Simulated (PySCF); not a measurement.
# SiO2 (silicon dioxide molecule): B3LYP/STO-3G

Aim: the vertical ionisation energy of SiO2 (silicon dioxide molecule) at B3LYP/STO-3G, from 2 runs. The job is set up through a Python script.

The results are computed with PySCF 2.14.0.

7 further runs of the same task are left out: 7 set aside as unsound or not needed.

## (1) The molecule

SiO2 has 3 atoms, charge 0, and is taken as a singlet. SMILES: `O=[Si]=O`. The shape is that of a PBE0-D4/def2-TZVP optimisation.

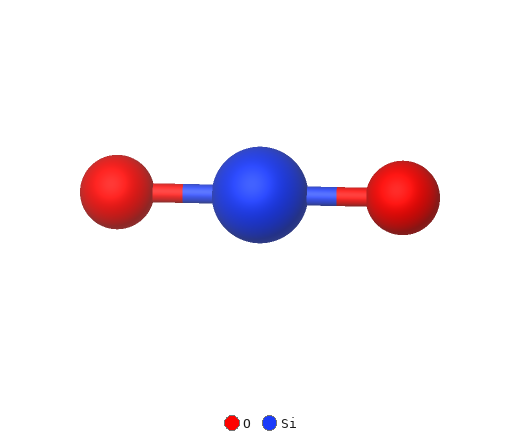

Viewed from a chosen angle; oxygen red, silicon blue.

## (2) The energy at B3LYP/STO-3G

File calc.py:

```python
# O=[Si]=O
from pyscf import gto, dft

mol = gto.Mole()
mol.atom = [
    ('O', (0.697730, 1.229600, 0.518760)),
    ('Si', (-0.000010, 0.000000, -0.000000)),
    ('O', (-0.697730, -1.229610, -0.518760)),
]
mol.verbose = 4
mol.charge = 0
mol.max_memory = 1860
mol.basis = 'sto-3g'
mol.build()

myscf = dft.RKS(mol, xc='b3lyp')
myscf.conv_tol = 1e-10
myscf.grids.level = 5
myscf.kernel()
if not myscf.converged:
    myscf = myscf.newton().run(myscf.mo_coeff, myscf.mo_occ)

e_final = myscf.e_tot
print('E = %.10f Eh' % e_final)
```

Launch:

```console
$ OMP_NUM_THREADS=1 python calc.py
```

What it wrote:

```text
PySCF version 2.14.0

[INPUT] num. atoms = 3
[INPUT] num. electrons = 30
[INPUT] charge = 0
[INPUT] spin (= nelec alpha-beta = 2S) = 0
[INPUT] symmetry False subgroup None
[INPUT] Mole.unit = angstrom
[INPUT] Symbol           X                Y                Z      unit          X                Y                Z       unit  Magmom
[INPUT]  1 O      0.697730000000   1.229600000000   0.518760000000 AA    1.318518608893   2.323607242765   0.980314324379 Bohr   0.0
[INPUT]  2 Si    -0.000010000000   0.000000000000   0.000000000000 AA   -0.000018897261   0.000000000000   0.000000000000 Bohr   0.0
[INPUT]  3 O     -0.697730000000  -1.229610000000  -0.518760000000 AA   -1.318518608893  -2.323626140026  -0.980314324379 Bohr   0.0

nuclear repulsion = 89.9564389905779
number of shells = 11
number of NR pGTOs = 57
number of NR cGTOs = 19
basis = sto-3g
ecp = {}

******** <class 'pyscf.dft.rks.RKS'> ********
method = RKS
initial guess = minao
damping factor = 0
level_shift factor = 0
DIIS = <class 'pyscf.scf.diis.CDIIS'>
diis_start_cycle = 1
diis_space = 8
diis_damp = 0
SCF conv_tol = 1e-10
SCF conv_tol_grad = None
SCF max_cycles = 50
direct_scf = True
direct_scf_tol = 1e-13
XC library pyscf.dft.libxc version 7.0.0
    S. Lehtola, C. Steigemann, M. J.T. Oliveira, and M. A.L. Marques.,  SoftwareX 7, 1–5 (2018)
XC functionals = b3lyp
    P. J. Stephens, F. J. Devlin, C. F. Chabalowski, and M. J. Frisch.,  J. Phys. Chem. 98, 11623 (1994)
radial grids:
    Treutler-Ahlrichs [JCP 102, 346 (1995); DOI:10.1063/1.469408] (M4) radial grids

becke partition: Becke, JCP 88, 2547 (1988); DOI:10.1063/1.454033
pruning grids: <function nwchem_prune>
grids dens level: 5
symmetrized grids: False
atomic radii adjust function: <function treutler_atomic_radii_adjust>
small_rho_cutoff = 0
Set gradient conv threshold to 1e-05
Initial guess from minao.
tot grids = 129512
init E= -434.593625234388
  HOMO = -0.395297101705698  LUMO = -0.0911574278802614  gap/eV = 8.27606
cycle= 1 E= -433.922991472436  delta_E= 0.671  |g|= 1.02  |ddm|= 2.84
  HOMO = 0.108950165454497  LUMO = 0.236657030807653  gap/eV = 3.47508
cycle= 2 E= -433.052798443964  delta_E= 0.87  |g|= 1.69  |ddm|= 4.19
  HOMO = -0.137594225512824  LUMO = 0.0966703832236341  gap/eV = 6.37466
cycle= 3 E= -434.380914198581  delta_E= -1.33  |g|= 0.0899  |ddm|=  2.9
  HOMO = -0.142607602877625  LUMO = 0.0900938875662929  gap/eV = 6.33213
cycle= 4 E= -434.383870779477  delta_E= -0.00296  |g|= 0.0137  |ddm|= 0.113
  HOMO = -0.141196157318659  LUMO = 0.0905123325786996  gap/eV = 6.30511
cycle= 5 E= -434.383936058687  delta_E= -6.53e-05  |g|= 0.00155  |ddm|= 0.0163
  HOMO = -0.141027114124756  LUMO = 0.0905610108242391  gap/eV = 6.30183
cycle= 6 E= -434.383936476054  delta_E= -4.17e-07  |g|= 0.0012  |ddm|= 0.0023
  HOMO = -0.141013834479697  LUMO = 0.0905649790142634  gap/eV = 6.30158
cycle= 7 E= -434.383936896001  delta_E= -4.2e-07  |g|= 0.000179  |ddm|= 0.00127
  HOMO = -0.140998423471366  LUMO = 0.0905700573594335  gap/eV = 6.30130
cycle= 8 E= -434.383936907018  delta_E= -1.1e-08  |g|= 1.22e-05  |ddm|= 0.000221
  HOMO = -0.140997378013423  LUMO = 0.0905703682340555  gap/eV = 6.30128
cycle= 9 E= -434.38393690707  delta_E= -5.15e-11  |g|= 1.28e-06  |ddm|= 1.49e-05
  HOMO = -0.140996964690957  LUMO = 0.0905705116208025  gap/eV = 6.30127
Extra cycle  E= -434.383936907068  delta_E= 1.71e-12  |g|= 2.57e-06  |ddm|= 5.21e-06
converged SCF energy = -434.383936907068
E = -434.3839369071 Eh
```

Wall time 2.5 s (1 thread of Arm Neoverse V1, shared host); peak memory 0.19 GiB.

## (3) The doublet cation

File calc.py:

```python
from pyscf import gto, dft

molecule = gto.M(
    atom='''
O      1.318519     2.323607     0.980314
Si    -0.000019     0.000000     0.000000
O     -1.318519    -2.323626    -0.980314
''',
    unit='bohr',
    basis='sto-3g',
    spin=1,
    max_memory=1860,
    charge=1,
    verbose=3,
)

myscf = dft.UKS(molecule)
myscf.xc = 'b3lyp'
myscf.grids.level = 5
myscf.conv_tol = 1e-10
myscf.kernel()
if not myscf.converged:
    myscf = myscf.newton().run(myscf.mo_coeff, myscf.mo_occ)

etot = myscf.e_tot
print(f'total energy: {etot:.8f} hartree')
```

Launch:

```console
$ OMP_NUM_THREADS=1 python calc.py
```

What it wrote:

```text
WARN: HOMO -0.395297113722815 >= LUMO -0.395297113722816

converged SCF energy = -434.103342265625  <S^2> = 0.81347243  2S+1 = 2.062496
total energy: -434.10334227 hartree
```

Run time: 4.5 s. Hardware: 1 thread of Arm Neoverse V1, shared host; peak memory 0.2 GiB.

## (4) Summary of results

At B3LYP/STO-3G:

```
                                          quantity          value
                        singlet SiO2: total energy  -434.38394 Eh
                       singlet SiO2: dipole moment         0.00 D
                         singlet SiO2: HOMO energy       -3.84 eV
                         singlet SiO2: LUMO energy        2.46 eV
                       singlet SiO2: HOMO–LUMO gap        6.30 eV
                      doublet cation: total energy  -434.10334 Eh
doublet cation: HOMO energy (highest over α and β)      -14.33 eV
 doublet cation: LUMO energy (lowest over α and β)      -11.39 eV
                              doublet cation: ⟨S²⟩          0.813
vertical ionisation energy (to the doublet cation)       7.635 eV
```

**Reading.** The vertical ionisation energy comes to 7.64 eV (737 kJ/mol). The negative HOMO energy of the first species, 3.84 eV, lies 3.80 eV below that difference. In a minimal basis such a difference can be off by several eV, whatever the method. Mulliken charges (doublet cation) run from -0.10 on O1 to +1.21 on Si2.
